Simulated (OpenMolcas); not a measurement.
**Run report: Cu³⁺, multiconfigurational calculation**

System: Cu³⁺, among 2 point charges of −2 e at 1.58 Å, linear (D∞h), whose field is part of the energies.
Method: state-averaged CASSCF, active space 8 electrons in the shell 3d, basis ANO-RCC-VTZP, DKH2 scalar Hamiltonian, spin-orbit coupling by RASSI with atomic mean-field integrals (OpenMolcas).

## The input
```
&GATEWAY
Coord
1

Cu 0.0 0.0 0.0
Basis=ANO-RCC-VTZP
Group=XYZ
NoMove
AngMom=0.0 0.0 0.0
AMFI
XField
1 Angstrom 0
0.000000 0.000000 1.580000 -2.000000
&SEWARD
&RASSCF
FileOrb=start.orb
Symmetry=1
Spin=3
nActEl=8 0 0
Inactive=3 6
Ras2=5 0
CIRoot=10 10 1
SDav=10
CIMx=300
Iter=120 100
PrWF=0.3
OrbListing=Nothing
MaxOrb=0
>>> COPY $Project.JobIph JOB001
&RASSCF
FileOrb=start.orb
Symmetry=1
Spin=1
nActEl=8 0 0
Inactive=3 6
Ras2=5 0
CIRoot=15 15 1
SDav=15
CIMx=300
Iter=120 100
PrWF=0.3
OrbListing=Nothing
MaxOrb=0
>>> COPY $Project.JobIph JOB002
&RASSI
NrOfJobIphs=2 10 15
1 2 3 4 5 6 7 8 9 10
1 2 3 4 5 6 7 8 9 10 11 12 13 14 15
IphNames
JOB001
JOB002
EJob
SpinOrbit
DIPRint=1.0
SOCoupling=1000.0
Subsets=2
Property=9
'ANGMOM' 1 'ANGMOM' 2 'ANGMOM' 3 'MLTPL  1' 1 'MLTPL  1' 2 'MLTPL  1' 3
'AMFI' 1 'AMFI' 2 'AMFI' 3
SOProperty=3
'ANGMOM' 1 'ANGMOM' 2 'ANGMOM' 3
```

The file start.orb holds starting orbitals from an earlier step. A driver script formed the levels outside the program, from RASSI's spin-orbit matrix and the active-space energies, averaged over the components of each term or state.

Run as:
```bash
OMP_NUM_THREADS=1 MOLCAS_MEM=1689 MOLCAS_PROJECT=a pymolcas a.inp > a.log  # once for each step of the input, in one work folder
```

## Output (extracts)
```
--- SEWARD ---
Basis set label: CU.ANO-RCC...6S5P3D2F1G.

      Electronic valence basis set:
      ------------------
      Associated Effective Charge  29.000000 au
      Associated Actual Charge     29.000000 au
      Nuclear Model: Point charge

      Shell  nPrim  nBasis  Cartesian Spherical Contaminant
         s      21       6        X
         p      15       5        X
         d      10       3                 X
         f       6       2                 X
         g       4       1                 X
                  Relativistic Douglas-Kroll-Hess integrals:
                    - DKH order of Hamiltonian: 2
                    - DKH order of Properties : 0
                  Atomic mean-field integrals
--- RASSCF ---
Wave function specifications:
      -----------------------------

      Number of closed shell electrons          18
      Number of electrons in active shells       8
      Max number of holes in RAS1 space          0
      Max nr of electrons in RAS3 space          0
      Number of inactive orbitals                9
      Number of active orbitals                  5
      Number of secondary orbitals              45
      Spin quantum number                      1.0
      State symmetry                             1
Orbital specifications:
      -----------------------

      Symmetry species                           1   2
                                                ag  au
      Frozen orbitals                            0   0
      Inactive orbitals                          3   6
      Active orbitals                            5   0
      RAS1 orbitals                              0   0
      RAS2 orbitals                              5   0
      RAS3 orbitals                              0   0
      Secondary orbitals                        22  23
      Deleted orbitals                           0   0
      Number of basis functions                 30  29
      Number of CSFs                            10
      Number of root(s) required                10
      Iter CI   SX   CI       RASSCF       Energy    max ROT     max BLB   max BLB  Level Ln srch  Step   QN
          iter iter root      energy       change     param      element    value   shift minimum  type update
 Nr of preliminary CI iterations:   1
      Total energies have been shifted. Add                -1000.00 au
        1   1   10    0  -654.49986723    0.00E+00  -1.70E-01*   6  14 1  8.76E-01*  0.00   0.00    SX    NO
        2   1   12    0  -654.87401508   -3.74E-01* -6.44E-02    4  10 2  4.65E-01*  0.00   0.00    SX    NO
        3   1   11    0  -654.93629535   -6.23E-02* -6.00E-02    6  12 2 -2.85E-01*  0.00   0.00    SX    NO
        4   1   11    0  -654.96254200   -2.62E-02*  4.60E-02    4  10 2  2.23E-01*  0.00   0.00    SX    NO
        5   1   11    0  -654.97446113   -1.19E-02*  1.86E-02    6  12 2 -1.74E-01*  0.00   0.56    LS   YES
        6   1   10    0  -654.99601005   -2.15E-02* -2.93E-03    5  13 1  1.47E-02*  0.00   1.09    QN   YES
        7   1    8    0  -654.99620883   -1.99E-04*  6.06E-04    6  11 1  9.82E-04*  0.00   0.98    QN   YES
        8   1    6    0  -654.99621027   -1.44E-06*  2.45E-04    6  11 1  3.19E-04*  0.00   1.41    LS   YES
        9   1    7    0  -654.99621040   -1.31E-07*  3.74E-05    2  11 1  1.85E-04*  0.00   1.00    QN   YES
       10   1    5    0  -654.99621042   -2.16E-08*  5.08E-06    5  11 2 -2.53E-05   0.00   1.09    QN   YES
       11   1    3    0  -654.99621043   -2.98E-10  -4.59E-07    6  14 1 -1.97E-06   0.00   1.07    QN   YES
      Convergence after 11 iterations
       12   1    3    0  -654.99621043   -5.23E-12  -4.59E-07    6  14 1 -2.82E-07   0.00   1.07    QN   YES
      Natural orbitals and occupation numbers for root  1
      sym 1:   2.000000   1.872401   1.127599   1.127599   1.872401
      Natural orbitals and occupation numbers for root  2
      sym 1:   2.000000   1.127599   1.127599   1.872401   1.872401
      Natural orbitals and occupation numbers for root  3
      sym 1:   1.947672   1.947672   2.000000   1.052328   1.052328
::    RASSCF root number  1 Total energy:  -1655.05112812
::    RASSCF root number  2 Total energy:  -1655.05112812
::    RASSCF root number  3 Total energy:  -1655.04681727
::    RASSCF root number  4 Total energy:  -1655.03182280
::    RASSCF root number  5 Total energy:  -1655.03182280
::    RASSCF root number  6 Total energy:  -1655.00592657
::    RASSCF root number  7 Total energy:  -1655.00592657
::    RASSCF root number  8 Total energy:  -1654.93614816
::    RASSCF root number  9 Total energy:  -1654.93614816
::    RASSCF root number 10 Total energy:  -1654.86523568
--- RASSCF ---
Wave function specifications:
      -----------------------------

      Number of closed shell electrons          18
      Number of electrons in active shells       8
      Max number of holes in RAS1 space          0
      Max nr of electrons in RAS3 space          0
      Number of inactive orbitals                9
      Number of active orbitals                  5
      Number of secondary orbitals              45
      Spin quantum number                      0.0
      State symmetry                             1
Orbital specifications:
      -----------------------

      Symmetry species                           1   2
                                                ag  au
      Frozen orbitals                            0   0
      Inactive orbitals                          3   6
      Active orbitals                            5   0
      RAS1 orbitals                              0   0
      RAS2 orbitals                              5   0
      RAS3 orbitals                              0   0
      Secondary orbitals                        22  23
      Deleted orbitals                           0   0
      Number of basis functions                 30  29
      Number of CSFs                            15
      Number of root(s) required                15
      Iter CI   SX   CI       RASSCF       Energy    max ROT     max BLB   max BLB  Level Ln srch  Step   QN
          iter iter root      energy       change     param      element    value   shift minimum  type update
 Nr of preliminary CI iterations:   1
      Total energies have been shifted. Add                -1000.00 au
        1   1    9    0  -654.89777112    0.00E+00  -3.58E-03    4  12 1 -1.09E-02*  0.00   0.00    SX    NO
        2   1    9    0  -654.89787712   -1.06E-04*  1.71E-03    4  11 2 -9.26E-03*  0.00   0.00    SX    NO
        3   1    9    0  -654.89789294   -1.58E-05*  1.46E-03    4  11 2  6.27E-03*  0.00   0.00    SX    NO
        4   1    9    0  -654.89790267   -9.73E-06*  1.21E-03    4  11 2 -5.39E-03*  0.00   0.00    SX    NO
        5   1    9    0  -654.89790929   -6.62E-06* -5.44E-04    4  11 2  4.42E-03*  0.00   0.55    LS   YES
        6   1    5    0  -654.89792336   -1.41E-05*  2.34E-05    6  11 1  3.31E-05   0.00   1.00    QN   YES
        7   1    5    0  -654.89792336   -2.56E-09   1.21E-05    6  11 1  1.18E-05   0.00   1.46    QN   YES
      Convergence after  7 iterations
        8   1    5    0  -654.89792336   -3.11E-10   1.21E-05    3  11 1 -9.30E-07   0.00   1.46    QN   YES
      Natural orbitals and occupation numbers for root  1
      sym 1:   1.926647   1.974819   0.197068   1.926647   1.974819
      Natural orbitals and occupation numbers for root  2
      sym 1:   1.650965   1.349035   1.349035   2.000000   1.650965
      Natural orbitals and occupation numbers for root  3
      sym 1:   2.000000   1.349035   1.650965   1.650965   1.349035
::    RASSCF root number  1 Total energy:  -1654.97644502
::    RASSCF root number  2 Total energy:  -1654.96275079
::    RASSCF root number  3 Total energy:  -1654.96275079
::    RASSCF root number  4 Total energy:  -1654.96100917
::    RASSCF root number  5 Total energy:  -1654.96100917
::    RASSCF root number  6 Total energy:  -1654.91270560
::    RASSCF root number  7 Total energy:  -1654.91153026
::    RASSCF root number  8 Total energy:  -1654.91153026
::    RASSCF root number  9 Total energy:  -1654.91006009
::    RASSCF root number 10 Total energy:  -1654.91006009
::    RASSCF root number 11 Total energy:  -1654.87495607
::    RASSCF root number 12 Total energy:  -1654.87495607
::    RASSCF root number 13 Total energy:  -1654.82560495
::    RASSCF root number 14 Total energy:  -1654.82560495
::    RASSCF root number 15 Total energy:  -1654.68787709
--- RASSI ---
SPIN-FREE ENERGIES:
  (Shifted by EMIN (a.u.) =      -1655.0511281245)

 SF State       Relative EMIN(au)   Rel lowest level(eV)    D:o, cm**(-1)      L_eff

     1             0.0000000000        0.0000000000              0.0000         2.8
     2             0.0000000000        0.0000000000              0.0000         2.8
     3             0.0043108525        0.1173042737            946.1228         2.9
     4             0.0193053218        0.5253245678           4237.0284         3.0
     5             0.0193053218        0.5253245678           4237.0284         3.0
     6             0.0452015585        1.2299970673           9920.5954         3.0
     7             0.0452015585        1.2299970673           9920.5954         3.0
    11             0.0746830998        2.0322306742          16391.0458         3.2
    12             0.0883773310        2.4048696897          19396.5821         2.1
    13             0.0883773310        2.4048696897          19396.5821         2.1
    14             0.0901189508        2.4522615778          19778.8235         3.3
    15             0.0901189508        2.4522615778          19778.8235         3.3
     8             0.1149799683        3.1287643280          25235.1862         1.4
     9             0.1149799683        3.1287643280          25235.1862         1.4
    16             0.1384225269        3.7666688458          30380.2331         3.0
    17             0.1395978677        3.7986514975          30638.1906         3.9
    18             0.1395978677        3.7986514975          30638.1906         3.9
    19             0.1410680368        3.8386568363          30960.8554         3.0
    20             0.1410680368        3.8386568363          30960.8554         3.0
    21             0.1761720508        4.7938857203          38665.2959         4.0
    22             0.1761720508        4.7938857203          38665.2959         4.0
    10             0.1858924446        5.0583911109          40798.6758         1.2
    23             0.2255231748        6.1367982165          49496.6157         4.0
    24             0.2255231748        6.1367982165          49496.6157         4.0
    25             0.3632510342        9.8845641950          79724.3868         0.3
     Dipole printing threshold changed to   1.00000000E+00
Eigenvalues of complex Hamiltonian:
   -----------------------------------
  (Shifted by EMIN (a.u.) =      -1655.0511281245)

 SO State       Relative EMIN(au)   Rel lowest level(eV)    D:o, cm**(-1)     J-value

     1            -0.0039582242        0.0000000000              0.0000         3.8
     2            -0.0037084370        0.0067970564             54.8220         3.6
     3            -0.0037084370        0.0067970564             54.8220         3.6
     4            -0.0030479185        0.0247706801            199.7890         3.0
     5            -0.0030479185        0.0247706801            199.7890         3.0
     6             0.0020282020        0.1628989537           1313.8687         2.8
     7             0.0069517858        0.2968764948           2394.4704         2.5
     8             0.0069517858        0.2968764948           2394.4704         2.5
     9             0.0095386148        0.3672676991           2962.2138         2.0
    10             0.0148039790        0.5105455562           4117.8276         2.7
    11             0.0148039790        0.5105455562           4117.8276         2.7
    12             0.0195566545        0.6398724451           5160.9193         2.6
    13             0.0195566545        0.6398724451           5160.9193         2.6
    14             0.0237713372        0.7545598059           6085.9353         2.3
    15             0.0237713372        0.7545598059           6085.9353         2.3
    16             0.0390621758        1.1706447199           9441.8864         1.6
    17             0.0390621758        1.1706447199           9441.8864         1.6
    18             0.0456103772        1.3488303576          10879.0505         1.6
    19             0.0456103772        1.3488303576          10879.0505         1.6
    20             0.0507947815        1.4899051855          12016.8957         1.4
    21             0.0507947815        1.4899051855          12016.8957         1.4
    22             0.0750803493        2.1507491512          17346.9618         3.2
    23             0.0885676946        2.5177585130          20307.0919         1.2
    24             0.0885676946        2.5177585129          20307.0919         1.2
    25             0.0901599175        2.5610851049          20656.5444         3.1
    26             0.0901599175        2.5610851050          20656.5444         3.1
    27             0.1137722904        3.2036105057          25838.8613         1.4
    28             0.1137722904        3.2036105057          25838.8613         1.4
    29             0.1144336537        3.2216071177          25984.0138         1.8
    30             0.1144336537        3.2216071178          25984.0138         1.8
    31             0.1162410196        3.2707880501          26380.6847         1.5
    32             0.1169385910        3.2897699348          26533.7840         1.4
    33             0.1388612404        3.8863156154          31345.2494         3.0
    34             0.1398830820        3.9141213406          31569.5176         3.4
    35             0.1398830820        3.9141213406          31569.5176         3.4
    36             0.1418738017        3.9682915838          32006.4301         2.8
    37             0.1418738017        3.9682915838          32006.4301         2.8
    38             0.1762777503        4.9044707157          39557.2240         2.8
    39             0.1762777503        4.9044707157          39557.2240         2.8
    40             0.1860476730        5.1703238564          41701.4742         1.6
    41             0.1861803406        5.1739339258          41730.5914         1.4
Weights of the five most important spin-orbit-free states for each spin-orbit state.

 SO State  Total energy (au)           Spin-free states, spin, and weights
 -------------------------------------------------------------------------------------------------------
    1        -0.003958       3 1.0  0.4005    2 1.0  0.2979    1 1.0  0.2979   11 0.0  0.0037    9 1.0  0.0000
    2        -0.003708       2 1.0  0.6368    3 1.0  0.2674    1 1.0  0.0753    5 1.0  0.0095    4 1.0  0.0095
    3        -0.003708       1 1.0  0.6368    3 1.0  0.2674    2 1.0  0.0753    5 1.0  0.0095    4 1.0  0.0095
    4        -0.003048       1 1.0  0.4810    2 1.0  0.4810    4 1.0  0.0210    5 1.0  0.0150   13 0.0  0.0008
    5        -0.003048       1 1.0  0.4810    2 1.0  0.4810    5 1.0  0.0210    4 1.0  0.0150   12 0.0  0.0008
    6         0.002028       2 1.0  0.5000    1 1.0  0.5000    9 1.0  0.0000    8 1.0  0.0000    3 1.0  0.0000
    7         0.006952       3 1.0  0.7294    2 1.0  0.1340    1 1.0  0.1205    5 1.0  0.0074    4 1.0  0.0074
    8         0.006952       3 1.0  0.7294    1 1.0  0.1340    2 1.0  0.1205    5 1.0  0.0074    4 1.0  0.0074
    9         0.009539       3 1.0  0.5980    1 1.0  0.1984    2 1.0  0.1984   11 0.0  0.0033   16 0.0  0.0017
   10         0.014804       5 1.0  0.4927    4 1.0  0.4927    7 1.0  0.0071    6 1.0  0.0071   21 0.0  0.0003
   11         0.014804       5 1.0  0.4927    4 1.0  0.4927    6 1.0  0.0071    7 1.0  0.0071   22 0.0  0.0003
   12         0.019557       5 1.0  0.9511    2 1.0  0.0179    1 1.0  0.0179    7 1.0  0.0054    6 1.0  0.0054
```

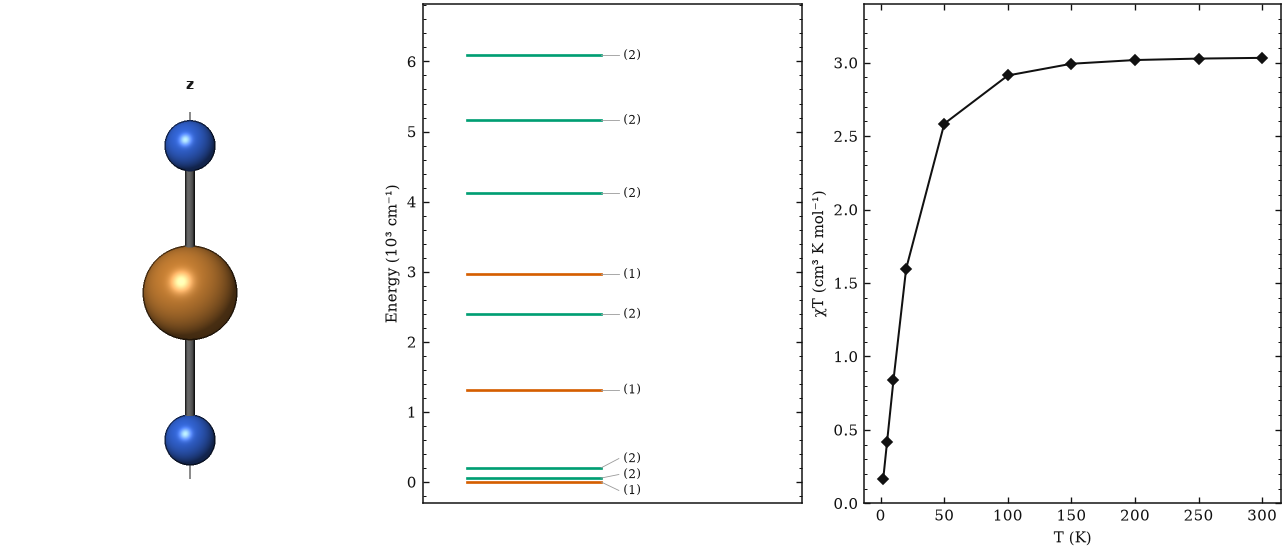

**Figure 1.** Cu³⁺ (3d⁸) among 2 point charges of −2 e at 1.58 Å, arranged as: linear (D∞h), with its levels and susceptibility. Labels give the representation in O, Td, D4 or D3 as the site allows (double group for half-integer spin) where it could be assigned and, in brackets, the degeneracy; spin-free states, where drawn, share the zero of the spin-orbit levels. Powder susceptibility by Van Vleck's formula. The ground level is non-degenerate, 100 % from states of spin multiplicity 3. The next level lies at 55 cm⁻¹. χT is 0.167 cm³ K mol⁻¹ at 2 K and 3.03 at 300 K, an effective moment of 4.93 μB.

## Summary

- outcome: converged
- energy of the lowest spin-free term: −1655.05113 hartree
- energy of the lowest spin-orbit level: −1655.05509 hartree
- largest spread among components of a term: 0.0 cm⁻¹
- hardware: 1 CPU thread, shared host
- wall time: 4.8 s

## Remarks

Without dynamic correlation the splittings between terms come out too large, often by 20 to 50 %. Caveats: point charges lack covalency, field too small at true ligand charges.
